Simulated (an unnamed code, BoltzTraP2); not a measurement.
**BaTe: deformation potentials from strained cells**

What does a small strain do to the gap and valleys of BaTe? The cell was relaxed beforehand at this level; its volume lies 11.1 % over that of the starting entry.

Calculated with the unnamed code; DFT PBE, scalar-relativistic, plane waves, PAW.

The database entry behind the starting cell differs from later determinations by our own check (about 2.5 % short), so it need not match the best structure at ambient conditions.

**1. Set-up**

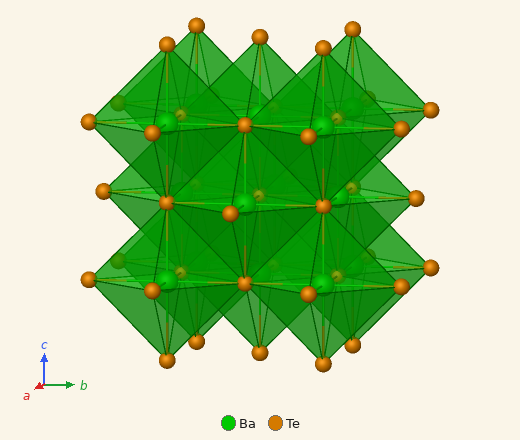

The starting structure, seen slightly off an axis (barium green, tellurium orange). This picture shows the conventional cell, with its axes. Some periodic images of atoms are drawn too.

**2. Tighter thresholds**

The runs that follow take small differences, which need a base closer to rest than an ordinary relaxation gives.

Input file input.yaml:

```yaml
crystal:
  lattice:
    - [0.0, 3.5322558747, 3.5322558747]
    - [3.5322558747, 0.0, 3.5322558747]
    - [3.5322558747, 3.5322558747, 0.0]
  atoms:
    - { symbol: Ba, position: [0.0, 0.0, 0.0] }
    - { symbol: Te, position: [0.5, 0.5, 0.5] }
kpoints:
  mp_grid: { grid: [8, 8, 8] }
hamiltonian:
  xc: pbe
scf:
  occupations: { method: fixed }
output:
  forces: true
  stress: true
  eigenvalues: true
relax:
  adjacent_minimum: "off"
  f_tol: 0.001
  max_steps: 60
  cell: { stress_tol: 0.01 }
```

Started as:

```sh
dft run input.yaml --threads 2 --pin off --max-ram 5120MiB --backend cpu --events-out ev --progress --plain --runs-dir out
```

Numbers of over 12 decimals in the logs are rounded to 6 here.

Output:

```text
Engine: dft, aarch64-unknown-linux-gnu
Pseudopotentials: kind: paw
Pseudopotential: Ba, paw, valence charge 10, recommended cutoff 420 eV (normal), Ba.paw
Pseudopotential: Te, paw, valence charge 16, recommended cutoff 420 eV (normal), Te.paw
Functional definition: PBE
  parameter kappa = 0.804
  parameter beta = 0.066725
  exchange = pbe_x(kappa = kappa, mu = beta*pi^2/3)
[...]
--- Relaxed structure (1 steps of the walk, 1 accepted, 1 SCFs on fresh bases) ---
  F+E_penalty+E_count = -12933.13805434 eV   max|allowed force component| = 4.654e-29 eV/Å   (the final SCF, on the basis selected at the relaxed cell)
  cell:  # Å, volume = 88.1427 Å³
    - [0.0, 3.5322558747, 3.5322558747]
    - [3.5322558747, 0.0, 3.5322558747]
    - [3.5322558747, 3.5322558747, 0.0]
  atoms:
    - { symbol: Ba, position: [0.0, 0.0, 0.0] }
    - { symbol: Te, position: [0.500000, 0.500000, 0.500000] }
[key lines of the parts left out:]
SCF converged after 7 iterations
Free energy (F): -12933.138054 eV
Fermi energy:    6.109701 eV
P = ⅓ Tr σ = -0.0002 GPa (-0.002 kbar)
```

Run time: 3.6 s. Hardware: 2 threads of Arm Neoverse V2, shared host; peak memory 0.38 GiB; 6.9 s of CPU time.

Little changed from the start: no atom moved by 0.005 Å and no cell edge by 0.1 %.

This step gave:

```yaml
free_energy: -12933.1381 eV
pressure: -2.28e-4 GPa
energy_per_atom: -6466.5690 eV
volume_per_atom: 44.07 Å³
vbm_k: 0, 0, 0
cbm_k: 0, -0.5, -0.5
gap_on_the_ground_state_mesh: 1.655 eV
direct_gap_on_the_ground_state_mesh: 2.009 eV
```

**3. Curvature at the band edges**

Central differences along 13 directions give the curvature at each extremum. Two step lengths are used, which the caption names.

input.yaml, the sections that differ from step 2:

```yaml
scf:
  occupations: { method: gaussian, width: 0.01 }
  n_extra_bands: 8
output:
  eigenvalues: true
  eigenstates:
    kpoints:
      - [0.0, -0.5, -0.5]
      - [0.0, -0.495502592, -0.495502592]
      - [0.004497408, -0.5, -0.495502592]
      - [0.004497408, -0.495502592, -0.5]
      - [0.003180148, -0.496819852, -0.493639705]
      - [-0.003180148, -0.496819852, -0.5]
      - [0.003180148, -0.493639705, -0.496819852]
      - [-0.003180148, -0.5, -0.496819852]
      [... 98 more points cut here ...]
checkpoint:
  read: start.run
  write: ck
  compress: false
  write_wavefunctions: false
  write_every: 100000
# crystal, kpoints, hamiltonian: as in step 2
# relax: removed
```

Output:

```text
Warning: checkpoint.read: basis.xc_grid differs: saved 2, current 1 (points along each axis for each point of the dense box; where the key is left out runs that use forces, runs that use the stress, dielectric runs by a finite field, finite-displacement phonons, runs of phonons.displacement_patterns under a GGA or a meta-GGA, phonons by method: dfpt, dielectric runs by the response, runs on support functions, runs on [...]
[...]
--- Band table (eV; the first three rows and the last of 29) ---
  k-point 0: bands = [... 9 lower, -3.3220, 6.1097, 6.1097, 6.1097, 8.9810, 9.1308, 9.1308, 9.1308, ... 4 higher]
  k-point 1: bands = [... 9 lower, -3.2204, 5.6312, 5.9042, 5.9042, 9.1115, 9.3128, 9.3128, 9.6450, ... 4 higher]
  k-point 2: bands = [... 9 lower, -2.9845, 4.8317, 5.5131, 5.5131, 9.2597, 9.8012, 9.8012, 10.8581, ... 4 higher]
  k-point 28: bands = [... 9 lower, -2.9473, 4.9296, 5.2365, 5.2365, 9.6328, 9.6328, 10.9179, 11.1968, ... 4 higher]
[key lines of the parts left out:]
SCF converged after 3 iterations
Free energy (F): -12933.138065 eV
Fermi energy:    6.937263 eV
```

Run time: 5.8 s. Hardware: 2 threads; peak memory 0.36 GiB.

This step gave:

- gap: 1.655 eV
- least direct gap at the extrema: 2.009 eV

Principal masses from central differences at 0.008 and 0.03 1/Å; none where several bands meet, where no mass tensor could be fitted or where the gap at the point is too small for a parabola. Band extrema:

```csv
band,point,k1,k2,k3,valleys in the zone,degeneracy,E - E_VBM (eV),direct gap there (eV),m1 (m_e),m2 (m_e),m3 (m_e),DOS mass of one valley (m_e),conductivity mass (m_e),non-parabolicity (1/eV)
conduction,X,0,-0.5,-0.5,3,1,1.655,2.009,0.282,0.282,1.33,0.473,0.382,-
valence,Γ,0,0,0,1,3,0,2.871,-,-,-,-,-,-
```

The refined gap is 1.655 eV, within a few meV of the value on the ground-state mesh. The valence top is threefold here, which spin–orbit coupling would split.

**4. Strained cell: uniform, +0.5 %**

Uniform scaling of the cell gives the volume potentials and the stiffness against it.

The cell differs from the one that the last finished run ended in (a 4.995 → 5.020 Å, b 4.995 → 5.020 Å, c 4.995 → 5.020 Å).

Input file input.yaml:

```yaml
crystal:
  lattice:
    - [0.0, 3.5499171541, 3.5499171541]
    - [3.5499171541, 0.0, 3.5499171541]
    - [3.5499171541, 3.5499171541, 0.0]
  atoms:
    - { symbol: Ba, position: [0.0, 0.0, 0.0] }
    - { symbol: Te, position: [0.5, 0.5, 0.5] }
kpoints:
  mp_grid: { grid: [6, 6, 6] }
hamiltonian:
  xc: pbe
scf:
  occupations: { method: gaussian, width: 0.01 }
  n_extra_bands: 8
output:
  forces: true
  stress: true
  eigenvalues: true
  eigenstates:
    kpoints: [[0.0, 0.5, 0.5], [0.5, 0.0, 0.5], [0.5, 0.5, 0.0], [0.0, 0.0, 0.0]]
  write_potential: true
  volumetric_format: npy
```

Output:

```text
[...]
Crystal: 2 atoms, lattice volume = 89.471 Å³
Basis set: ecut = 420 eV, 1807 PW (Γ), exchange–correlation on 72×72×72 points (8 copies of the dense FFT grid, shifted against one another)
Bands: 21, of which v1, the nominal top of the filled ones, is band 13 counted from 1 (12 counted from 0)
Symmetry: 48 space group operations
[...]
k-points: 16 of 216
[...]
k-point 0: bands = [... 9 lower, -3.4401, 5.9620, 5.9620, 5.9620, 8.7744, 8.9866, 8.9866, 8.9866, ... 4 higher]
  k-point 1: bands = [... 9 lower, -3.2790, 5.2267, 5.6394, 5.6394, 8.9820, 9.2953, 9.2953, 9.8237, ... 4 higher]
  k-point 2: bands = [... 9 lower, -2.9701, 4.2764, 5.1640, 5.1640, 9.3624, 10.0954, 10.0954, 11.1843, ... 4 higher]
  k-point 15: bands = [... 9 lower, -3.1245, 4.9792, 4.9809, 5.2797, 8.5876, 10.4444, 10.6073, 11.1421, ... 4 higher]
[key lines of the parts left out:]
SCF converged after 6 iterations
Free energy (F): -12933.135973 eV
Fermi energy:    6.802956 eV
P = ⅓ Tr σ = -0.4118 GPa (-4.118 kbar)
```

Run time: 1.7 s. Hardware: 2 threads; peak memory 0.35 GiB.

From the run's Fermi level; bands 1 to 13 are filled. Levels at the listed points:

| k1 | k2 | k3 | band 11 (eV) | band 12 (eV) | band 13 (eV) | band 14 (eV) | band 15 (eV) | band 16 (eV) |
| --- | --- | --- | --- | --- | --- | --- | --- | --- |
| 0 | 0.5 | 0.5 | -1.899 | -1.195 | -1.195 | 0.841 | 3.596 | 3.691 |
| 0.5 | 0 | 0.5 | -1.899 | -1.195 | -1.195 | 0.841 | 3.596 | 3.691 |
| 0.5 | 0.5 | 0 | -1.899 | -1.195 | -1.195 | 0.841 | 3.596 | 3.691 |
| 0 | 0 | 0 | -0.841 | -0.841 | -0.841 | 1.971 | 2.184 | 2.184 |

The pressure is -0.41 GPa.

The run ends at a pressure of -0.41 GPa.

**5. Strained cell: uniform, -0.5 %**

The opposite sign, so that central differences cancel the even orders.

The cell differs from the one that the last finished run ended in (a 5.020 → 4.970 Å, b 5.020 → 4.970 Å, c 5.020 → 4.970 Å).

input.yaml: that of step 4 with these lines changed.

```diff
@@ -2,5 +2,5 @@
   lattice:
-    - [0.0, 3.5499171541, 3.5499171541]
-    - [3.5499171541, 0.0, 3.5499171541]
-    - [3.5499171541, 3.5499171541, 0.0]
+    - [0.0, 3.5145945953, 3.5145945953]
+    - [3.5145945953, 0.0, 3.5145945953]
+    - [3.5145945953, 3.5145945953, 0.0]
   atoms:
```

Output:

```text
[...]
Crystal: 2 atoms, lattice volume = 86.827 Å³
Basis set: ecut = 420 eV, 1687 PW (Γ), exchange–correlation on 72×72×72 points (8 copies of the dense FFT grid, shifted against one another)
Bands: 21, of which v1, the nominal top of the filled ones, is band 13 counted from 1 (12 counted from 0)
Symmetry: 48 space group operations
[...]
k-points: 16 of 216
[...]
k-point 0: bands = [... 9 lower, -3.1998, 6.2619, 6.2619, 6.2619, 9.1930, 9.2774, 9.2774, 9.2774, ... 4 higher]
  k-point 1: bands = [... 9 lower, -3.0163, 5.5025, 5.9193, 5.9193, 9.2904, 9.5968, 9.5968, 10.2496, ... 4 higher]
  k-point 2: bands = [... 9 lower, -2.6696, 4.5168, 5.4195, 5.4195, 9.6792, 10.4266, 10.4266, 11.6227, ... 4 higher]
  k-point 15: bands = [... 9 lower, -2.8555, 5.2426, 5.2671, 5.5665, 8.8697, 10.7916, 10.9990, 11.5650, ... 4 higher]
[key lines of the parts left out:]
SCF converged after 6 iterations
Free energy (F): -12933.135860 eV
Fermi energy:    7.074928 eV
P = ⅓ Tr σ = 0.4476 GPa (4.476 kbar)
```

It took 1.6 s on 2 threads; peak memory 0.34 GiB; 3 s of CPU time.

From the run's Fermi level; bands 1 to 13 are filled. Levels at the listed points:

| k1 | k2 | k3 | band 11 (eV) | band 12 (eV) | band 13 (eV) | band 14 (eV) | band 15 (eV) | band 16 (eV) |
| --- | --- | --- | --- | --- | --- | --- | --- | --- |
| 0 | 0.5 | 0.5 | -1.879 | -1.167 | -1.167 | 0.813 | 3.681 | 3.854 |
| 0.5 | 0 | 0.5 | -1.879 | -1.167 | -1.167 | 0.813 | 3.681 | 3.854 |
| 0.5 | 0.5 | 0 | -1.879 | -1.167 | -1.167 | 0.813 | 3.681 | 3.854 |
| 0 | 0 | 0 | -0.813 | -0.813 | -0.813 | 2.118 | 2.202 | 2.202 |

The pressure is 0.45 GPa.

The run ends at a pressure of 0.45 GPa.

**6. Strained cell: along z, +0.5 %**

A stretch along z lowers the symmetry: it can split degenerate edges and shift valleys on the z axis against those on x and y.

The cell differs from the one that the last finished run ended in (a 4.970 → 5.008 Å, b 4.970 → 5.008 Å, c 4.970 → 4.995 Å).

input.yaml: that of step 5 with these lines changed.

```diff
@@ -2,5 +2,5 @@
   lattice:
-    - [0.0, 3.5145945953, 3.5145945953]
-    - [3.5145945953, 0.0, 3.5145945953]
-    - [3.5145945953, 3.5145945953, 0.0]
+    - [0.0, 3.5322558747, 3.5499171541]
+    - [3.5322558747, 0.0, 3.5499171541]
+    - [3.5322558747, 3.5322558747, 0.0]
   atoms:
```

Output:

```text
[...]
Crystal: 2 atoms, lattice volume = 88.583 Å³
Basis set: ecut = 420 eV, 1775 PW (Γ), exchange–correlation on 72×72×72 points (8 copies of the dense FFT grid, shifted against one another)
Bands: 21, of which v1, the nominal top of the filled ones, is band 13 counted from 1 (12 counted from 0)
Symmetry: 16 space group operations
[...]
k-points: 30 of 216
[...]
k-point 0: bands = [... 9 lower, -3.3611, 6.0539, 6.0640, 6.0640, 8.9108, 9.0625, 9.0927, 9.0927, ... 4 higher]
  k-point 1: bands = [... 9 lower, -3.1928, 5.3174, 5.7296, 5.7334, 9.0838, 9.3873, 9.4026, 9.9610, ... 4 higher]
  k-point 2: bands = [... 9 lower, -2.8717, 4.3554, 5.2478, 5.2482, 9.4670, 10.2024, 10.2073, 11.3272, ... 4 higher]
  k-point 29: bands = [... 9 lower, -3.1674, 4.9872, 5.7141, 5.7141, 7.7246, 10.5100, 10.6398, 11.5770, ... 4 higher]
[key lines of the parts left out:]
SCF converged after 6 iterations
Free energy (F): -12933.137243 eV
Fermi energy:    6.894208 eV
P = ⅓ Tr σ = -0.1365 GPa (-1.365 kbar)
```

It took 2.6 s on 2 threads; peak memory 0.37 GiB; 4.9 s of CPU time.

From the run's Fermi level; bands 1 to 13 are filled. Levels at the listed points:

```csv
k1,k2,k3,band 11 (eV),band 12 (eV),band 13 (eV),band 14 (eV),band 15 (eV),band 16 (eV)
0,0.5,0.5,-1.888,-1.195,-1.188,0.8302,3.622,3.746
0.5,0,0.5,-1.888,-1.195,-1.188,0.8302,3.622,3.746
0.5,0.5,0,-1.907,-1.18,-1.18,0.8304,3.616,3.746
0,0,0,-0.8403,-0.8302,-0.8302,2.017,2.168,2.199
```

At this level the gap is 1.66 eV on the k-mesh of the self-consistent run, which can miss the band edges.

**7. Strained cell: along z, -0.5 %**

The opposite sign, so that central differences cancel the even orders.

The cell differs from the one that the last finished run ended in (a 5.008 → 4.983 Å, b 5.008 → 4.983 Å, γ 59.8 → 60.2°).

input.yaml: that of step 6 with these lines changed.

```diff
@@ -2,4 +2,4 @@
   lattice:
-    - [0.0, 3.5322558747, 3.5499171541]
-    - [3.5322558747, 0.0, 3.5499171541]
+    - [0.0, 3.5322558747, 3.5145945953]
+    - [3.5322558747, 0.0, 3.5145945953]
     - [3.5322558747, 3.5322558747, 0.0]
```

Output:

```text
[...]
Crystal: 2 atoms, lattice volume = 87.702 Å³
Basis set: ecut = 420 eV, 1719 PW (Γ), exchange–correlation on 72×72×72 points (8 copies of the dense FFT grid, shifted against one another)
Bands: 21, of which v1, the nominal top of the filled ones, is band 13 counted from 1 (12 counted from 0)
Symmetry: 16 space group operations
[...]
k-points: 30 of 216
[...]
k-point 0: bands = [... 9 lower, -3.2809, 6.1570, 6.1570, 6.1679, 9.0502, 9.1693, 9.1693, 9.2000, ... 4 higher]
  k-point 1: bands = [... 9 lower, -3.1052, 5.4093, 5.8227, 5.8269, 9.1866, 9.4876, 9.5034, 10.1028, ... 4 higher]
  k-point 2: bands = [... 9 lower, -2.7715, 4.4355, 5.3331, 5.3333, 9.5726, 10.3128, 10.3176, 11.4733, ... 4 higher]
  k-point 29: bands = [... 9 lower, -3.0823, 5.1103, 5.7989, 5.7989, 7.8055, 10.6426, 10.7791, 11.7416, ... 4 higher]
[key lines of the parts left out:]
SCF converged after 6 iterations
Free energy (F): -12933.137207 eV
Fermi energy:    6.986734 eV
P = ⅓ Tr σ = 0.1498 GPa (1.498 kbar)
```

It took 2.5 s on 2 threads; peak memory 0.37 GiB.

From the run's Fermi level; bands 1 to 13 are filled. Levels at the listed points:

| k1 | k2 | k3 | band 11 (eV) | band 12 (eV) | band 13 (eV) | band 14 (eV) | band 15 (eV) | band 16 (eV) |
| --- | --- | --- | --- | --- | --- | --- | --- | --- |
| 0 | 0.5 | 0.5 | -1.896 | -1.18 | -1.172 | 0.8192 | 3.642 | 3.8 |
| 0.5 | 0 | 0.5 | -1.896 | -1.18 | -1.172 | 0.8192 | 3.642 | 3.8 |
| 0.5 | 0.5 | 0 | -1.876 | -1.188 | -1.188 | 0.8188 | 3.656 | 3.792 |
| 0 | 0 | 0 | -0.8297 | -0.8297 | -0.8188 | 2.063 | 2.183 | 2.183 |

The run ends at a pressure of 0.15 GPa.

[end of part 1 of 2]

[Launcher and loader lines and one remark on files are left out of these logs.]

[Logs are printed without paths, hosts, clocks, repeated set-up lines and the standing remarks that a program may print on its own settings, such as how far it seeks lower states.]

[Hosts, paths, dates, database ids (printed as entryN), source tags and the programs' standing remarks are cut or masked in the printed files.]
